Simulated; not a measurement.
**Ga2HgTe4 (charge −0.5): single-point calculation**

Ga2HgTe4 (I-4, 7 atoms in the cell, total charge −0.5), computed with DFT PBE, scalar-relativistic, plane waves, PAW, no spin polarisation.

The structure derives from a Materials Project entry. Figures and captions count atoms from 1; the log counts them from 0 in places.

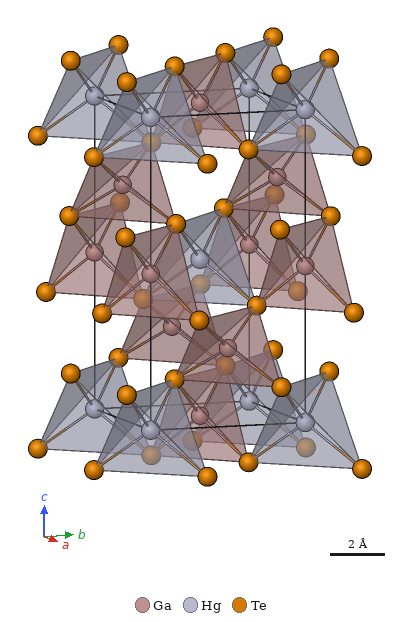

Figure 1. The structure (polyhedral view of the cell 2 times as large as that of the calculation, set on its symmetry axes, seen slightly off an axis; polyhedra are completed across the faces of the cell).

## Key numbers

| quantity | value |
| --- | --- |
| outcome | converged |
| space group (tolerance 0.01 Å) | I-4 (82) |
| electrons treated | 110.500 |
| free energy | −49297.1771 eV |
| Fermi energy | 8.604 eV |
| gap on the k-point mesh | none (metallic) |
| pressure | 2.21 GPa |
| largest force (length of the vector) | 0.301 eV/Å |
| hardware | 2 threads of Arm Neoverse V1, 24 GiB of memory available, shared host |
| wall time | 73 s (CPU time 2.4 min) |
| peak memory | 0.86 GiB |

Spin–orbit coupling is left out, which matters for Hg.

## Input file
```yaml
crystal:
  lattice:
    - [6.20321681, 0.0, 0.0]
    - [0.0, 6.20321681, 0.0]
    - [-3.101608405, -3.101608405, 5.9589573491]
  atoms:
    - { symbol: Ga, position: [0.5, 0.5, 0.0] }
    - { symbol: Ga, position: [0.75, 0.25, 0.5] }
    - { symbol: Hg, position: [0.0, 0.0, 0.0] }
    - { symbol: Te, position: [0.13692406, 0.6079412, 0.72438714] }
    - { symbol: Te, position: [0.88355406, 0.86307594, 0.27561286] }
    - { symbol: Te, position: [0.3920588, 0.41253692, 0.27561286] }
    - { symbol: Te, position: [0.58746308, 0.11644594, 0.72438714] }
total_charge: -0.5
basis:
  ecutwfc: 500
  fft_grid_basis: typed
kpoints:
  mp_grid: { grid: [6, 6, 6] }
hamiltonian:
  xc: pbe
scf:
  occupations: { method: gaussian, width: 0.05 }
output:
  forces: true
  stress: true
  eigenvalues: true
  bader: true
  write_density: true
  volumetric_format: npy
```

Launch command:
```bash
dft run input.yaml --threads 2 --pin off --max-ram 4096MiB --backend cpu --events-out ev --progress --plain --runs-dir out
```

## The program's output
```
Engine: dft, aarch64-unknown-linux-gnu
Pseudopotentials: kind: paw
Pseudopotential: Ga, paw, valence charge 13, recommended cutoff 420 eV (normal), Ga.paw
Pseudopotential: Hg, paw, valence charge 20, recommended cutoff 420 eV (normal), Hg.paw
Pseudopotential: Te, paw, valence charge 16, recommended cutoff 420 eV (normal), Te.paw
Functional definition: PBE
  parameter kappa = 0.804
  parameter beta = 0.06672455060314922
  exchange = pbe_x(kappa = kappa, mu = beta*pi^2/3)
  correlation = pbe_c(beta = beta)
Crystal: 7 atoms, lattice volume = 229.300 Å³
Basis set: ecut = 500 eV, 5877 PW (Γ), exchange–correlation on 96×96×108 points (8 copies of the dense FFT grid, shifted against one another)
Bands: 67, of which v1, the nominal top of the filled ones, is band 55 counted from 1 (54 counted from 0)
Symmetry: 4 space group operations
Space group: I-4 (ITA 82), of the structure as read, at distance tolerance 6.1e-5 Å
k-points: 36 of 216 (time reversal used)
Non-local potential: Ga, projectors of the file, l = 0: 2, l = 1: 2, l = 2: 3, l = 3: 1
Non-local potential: Hg, projectors of the file, l = 0: 3, l = 1: 2, l = 2: 2, l = 3: 1
Non-local potential: Te, projectors of the file, l = 0: 2, l = 1: 2, l = 2: 2, l = 3: 2
PAW form: soft (Blöchl's): semilocal exchange-correlation on the pseudo side does not see the compensation charge
PAW one-centre angular grid: Ga, 590 points (default); XC on 64 Gauss nodes
PAW one-centre angular grid: Hg, 590 points (default); XC on 64 Gauss nodes
PAW one-centre angular grid: Te, 590 points (default); XC on 64 Gauss nodes
Initial density: superposition of atomic densities (neutral atoms scaled as one to the charged cell's electrons: chi_scale 0, normalization atom), corrected by the library's trained network
Initial wavefunctions: pseudopotential atomic-orbital guess
Functional: x = pbe(κ = 0.804, μ = 0.2195149727645171), c = pbe(β = 0.06672455060314922)
SCF iter   1: F=—  HF=-49297.391492 eV  |F-HF|=—  |Δ(HF+E_count)|=         —  Δρ=1.53e-2  dr2=5.06e-1  ethr=1.77e-3  ⟨swp⟩=6.4  Hψ=9316  notcnv=0  defer=28
preconditioner: auto → Resta (q_TF=auto, 2.416 Å⁻¹)  ε∞=3.6  [insulator: Δε(μ)=0.071 eV  Ē_g=12.045 eV  σ=0.050 eV  W_gap=0.56  n_scr=60 (ndim 8)  ℏωp=19.4 eV  f_vac=0.101  D(μ)=1.23/eV (n_scr^D=0)  ε∞_Penn≈3.6]
SCF iter   2: F=—  HF=-49297.205697 eV  |F-HF|=—  |Δ(HF+E_count)|=   1.86e-1  Δρ=4.51e-3  dr2=5.98e-2  ethr=4.58e-4  ⟨swp⟩=2.9  Hψ=4282  notcnv=0  defer=173
preconditioner: auto → Kerker (q_TF=auto, 2.416 Å⁻¹)  [metal: Δε(μ)=0.041 eV  Ē_g=12.285 eV  σ=0.050 eV  W_gap=0.40  n_scr=60 (ndim 8)  ℏωp=19.4 eV  f_vac=0.099  D(μ)=1.24/eV (n_scr^D=0)]
SCF iter   3: F=—  HF=-49297.182376 eV  |F-HF|=—  |Δ(HF+E_count)|=   2.33e-2  Δρ=2.17e-3  dr2=1.74e-2  ethr=5.41e-5  ⟨swp⟩=2.0  Hψ=3584  notcnv=0  defer=173
SCF iter   4: F=—  HF=-49297.177605 eV  |F-HF|=—  |Δ(HF+E_count)|=   4.77e-3  Δρ=9.45e-4  dr2=3.69e-3  ethr=1.57e-5  ⟨swp⟩=2.0  Hψ=3591  notcnv=0  defer=173
SCF iter   5: F=—  HF=-49297.176963 eV  |F-HF|=—  |Δ(HF+E_count)|=   6.42e-4  Δρ=3.89e-4  dr2=7.59e-4  ethr=3.34e-6  ⟨swp⟩=2.0  Hψ=3369  notcnv=0  defer=173
SCF iter   6: F=—  HF=-49297.177093 eV  |F-HF|=—  |Δ(HF+E_count)|=   1.30e-4  Δρ=1.36e-4  dr2=7.04e-5  ethr=6.86e-7  ⟨swp⟩=2.0  Hψ=2972  notcnv=0  defer=173
SCF iter   7: F=—  HF=-49297.177115 eV  |F-HF|=—  |Δ(HF+E_count)|=   2.24e-5  Δρ=4.95e-5  dr2=8.53e-6  ethr=6.37e-8  ⟨swp⟩=2.9  Hψ=4103  notcnv=0  defer=173
SCF iter   8: F=—  HF=-49297.177124 eV  |F-HF|=—  |Δ(HF+E_count)|=   9.22e-6  Δρ=1.48e-5  dr2=6.23e-7  ethr=7.72e-9  ⟨swp⟩=2.6  Hψ=3935  notcnv=0  defer=173
SCF iter   9: F=—  HF=-49297.177125 eV  |F-HF|=—  |Δ(HF+E_count)|=   1.13e-6  Δρ=9.07e-6  dr2=2.06e-7  ethr=9.05e-11  ⟨swp⟩=11.8  Hψ=13243  notcnv=0
SCF iter  10: F=-49297.177125 eV  HF=-49297.177125 eV  |F-HF|=3.15e-8  |Δ(HF+E_count)|=   3.88e-8  Δρ=5.04e-6  dr2=8.20e-8  ethr=9.05e-11  ⟨swp⟩=5.2  Hψ=8089  notcnv=0
SCF 1 converged in 10 iterations: F = -49297.177125 eV  dr2 = 8.20e-8
  greatest PAW one-centre occupation: 1.000 electrons in one spin orbital (limit 2), on the Hg atom at site 2 (counted from 0), in its partial waves of l = 0
```

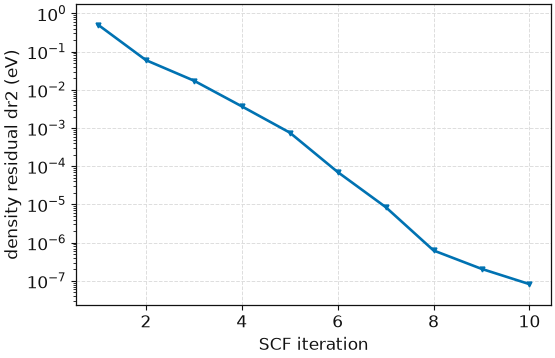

Figure 2. Convergence of the self-consistent field: density residual dr2 against the SCF iteration. The residual falls at every step.

```
SCF converged after 10 iterations
Free energy (F): -49297.177125 eV
Harris-Foulkes:  -49297.177125 eV  (|F-HF|=3.15e-8)
Internal energy: -49297.175425 eV  (E = F + TS)
E sigma→0 (E₀):  -49297.176275 eV
Entropy (-TS):   -0.001701 eV (-0.243 meV/atom)
Fermi energy:    8.603647 eV
--- Per-component energies (eV) ---
  E_band       = -1779.408900
  E_kinetic    = 1561.765543
  E_local      = -13581.469359  (includes V_loc(G=0)·N_el)
  E_nonlocal   = -318.509576
  E_hartree    = 7070.980361
  E_xc         = -859.349085
  E_vxc        = -799.241171  (∫ρ·V_xc dr)
  E_paw        = -32571.642674  (= ΣΔE_a)
  E_vpaw       = -2783.909022  (= ΣTr[D̂ρ^β])
  E_aug_tail   = 0.000144  (compensation charges beyond the density's cutoff)
  E_ewald      = -10598.950780
  E_smearing   = -0.001701  (= −TS)
  E_closure    = -0.000000  (closes the sum)
  E_deformation_potential = -6.272305  (in the stress; not in F)
  Σ components = -49297.177125   (vs F -49297.177125, Δ=0.00e0)
--- Forces (eV/Å), atoms counted from 1 ---
  atom   1  Ga     0.00000000    -0.00000000    -0.00000000
  atom   2  Ga    -0.00000000    -0.00000000     0.00000000
  atom   3  Hg     0.00000000    -0.00000000     0.00000000
  atom   4  Te     0.12497378     0.10695813    -0.25174050
  atom   5  Te     0.10695813    -0.12497378     0.25174050
  atom   6  Te    -0.10695813     0.12497378     0.25174050
  atom   7  Te    -0.12497378    -0.10695813    -0.25174050
  max |Σ_I F_I| component: 2.78e-17 eV/Å
--- Stress (GPa, compression-positive) ---
        2.229432       0.000000       0.000000
       -0.000000       2.229432      -0.000000
        0.000000      -0.000000       2.166661
  P = ⅓ Tr σ = 2.2085 GPa (22.085 kbar)
--- Band table (eV; the first three rows and the last of 36) ---
  k-point 0: bands = ["-107.3127", "-55.7682", "-55.7599", "-55.7599", "-29.2011", "-29.2002", "-29.1998", "-29.1998", "-29.1996", "-29.1986", "-29.1984", "-29.1984", "-29.1280", "-29.1274", "-29.1272", "-29.1272", "-29.1035", "-29.1025", "-29.1025", "-29.1025", "-29.0872", "-29.0860", "-29.0858", "-29.0858", "-7.7212", "-7.6948", "-7.6948", "-7.6488", "-7.6395", "-7.5811", "-7.5811", "-7.5702", "-7.5224", "-7.5205", "-4.7901", "-3.2950", "-3.2950", "-3.2309", "0.2683", "0.6601", "0.7053", "0.7053", "0.7179", "0.9042", "1.6332", "3.3325", "3.7915", "4.0334", "4.0334", "4.7576", "5.2927", "5.2927", "6.9143", "7.1056", "7.1056", "7.8580", "8.8082", "9.5904", "10.6092", "10.9410", "10.9410", "11.1453", "12.1283", "12.1283", "13.1329", "13.1956", "13.5041"]
  k-point 1: bands = ["-107.3127", "-55.7682", "-55.7599", "-55.7599", "-29.2012", "-29.2002", "-29.1998", "-29.1997", "-29.1997", "-29.1984", "-29.1984", "-29.1984", "-29.1281", "-29.1274", "-29.1272", "-29.1272", "-29.1035", "-29.1025", "-29.1025", "-29.1024", "-29.0873", "-29.0859", "-29.0858", "-29.0858", "-7.7209", "-7.6950", "-7.6950", "-7.6488", "-7.6395", "-7.5807", "-7.5807", "-7.5713", "-7.5222", "-7.5206", "-4.7133", "-3.3804", "-3.2981", "-3.2981", "0.2891", "0.6701", "0.6919", "0.6919", "0.7121", "1.0097", "1.5685", "3.2809", "4.0245", "4.1314", "4.1314", "4.9038", "5.3937", "5.3937", "6.3589", "6.8822", "6.8822", "8.3196", "8.7989", "9.7763", "9.8508", "10.6714", "10.6714", "11.0473", "11.8919", "11.8919", "12.7067", "13.8130", "14.3524"]
  k-point 2: bands = ["-107.3127", "-55.7682", "-55.7599", "-55.7599", "-29.2012", "-29.2003", "-29.2000", "-29.1997", "-29.1997", "-29.1985", "-29.1985", "-29.1982", "-29.1281", "-29.1274", "-29.1272", "-29.1272", "-29.1036", "-29.1025", "-29.1025", "-29.1023", "-29.0874", "-29.0858", "-29.0858", "-29.0857", "-7.7202", "-7.6954", "-7.6954", "-7.6489", "-7.6395", "-7.5800", "-7.5800", "-7.5734", "-7.5220", "-7.5207", "-4.4928", "-3.7331", "-3.3043", "-3.3043", "0.3344", "0.6405", "0.6661", "0.6661", "0.6982", "1.1744", "1.5717", "3.2298", "4.3629", "4.3629", "4.4497", "5.1957", "5.6295", "5.6295", "5.7236", "6.4334", "6.4334", "8.5228", "8.8360", "8.9156", "9.8538", "9.8538", "10.1711", "10.9396", "12.1631", "12.4908", "12.4908", "14.2300", "14.4873"]
  k-point 35: bands = ["-107.3127", "-55.7682", "-55.7599", "-55.7599", "-29.2004", "-29.2002", "-29.1999", "-29.1996", "-29.1993", "-29.1992", "-29.1989", "-29.1983", "-29.1279", "-29.1275", "-29.1273", "-29.1272", "-29.1035", "-29.1028", "-29.1026", "-29.1022", "-29.0863", "-29.0863", "-29.0863", "-29.0858", "-7.7244", "-7.6944", "-7.6916", "-7.6487", "-7.6389", "-7.5875", "-7.5815", "-7.5708", "-7.5220", "-7.5200", "-3.9747", "-3.8721", "-3.5834", "-3.4620", "0.4671", "0.5672", "0.6713", "0.7169", "0.7486", "1.2664", "1.4289", "2.0805", "3.6730", "4.5634", "5.1002", "5.3709", "5.7594", "6.2360", "6.2576", "6.3502", "6.4196", "8.4722", "8.7168", "9.3334", "10.7444", "11.4342", "11.4437", "11.7214", "11.8013", "12.3535", "12.4180", "12.8465", "13.0425"]
--- Bader charges: 7 sites ---
  site symbol  charge [e]  shift [e]
     0     Ga      0.5360     0.0005
     1     Ga      0.5697     0.0005
     2     Hg      0.0014     0.0000
     3     Te     -0.4018     0.0002
     4     Te     -0.4018     0.0002
     5     Te     -0.4018     0.0002
     6     Te     -0.4018     0.0002
  estimated error of the sums over rays = 5.4e-4 e
```

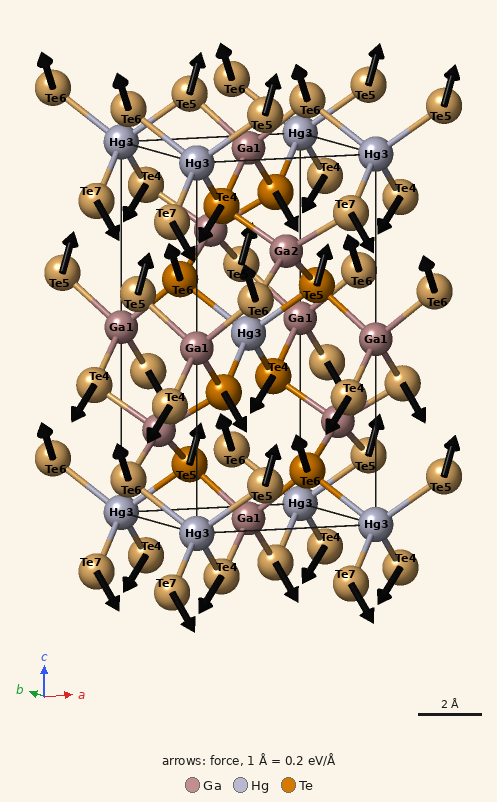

Figure 3. Forces on the atoms as black arrows (ball-and-stick view of the cell 2 times as large as that of the calculation, set on its symmetry axes, seen slightly off an axis; neighbours outside the cell are drawn fainter; atoms are numbered from 1 in the order of the input). The largest act on all 4 Te atoms (0.30 eV/Å). The geometry is not a stationary point of this energy.

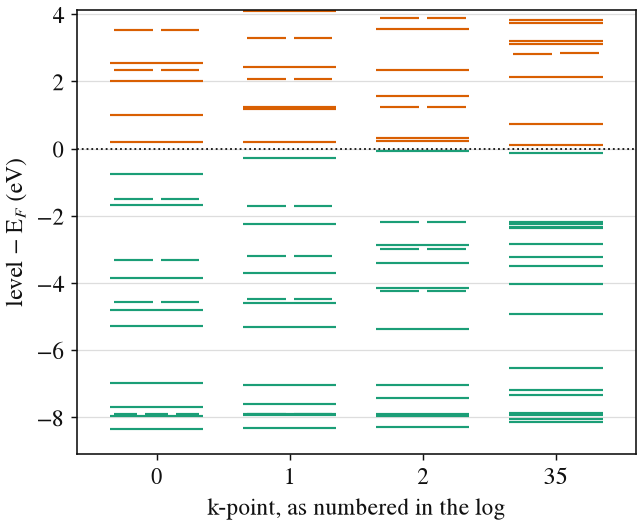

Figure 4. Kohn–Sham levels near the Fermi level (dotted) at the few k-points that the log prints; levels within 0.02 eV of each other stand side by side. The system is metallic on the full mesh.
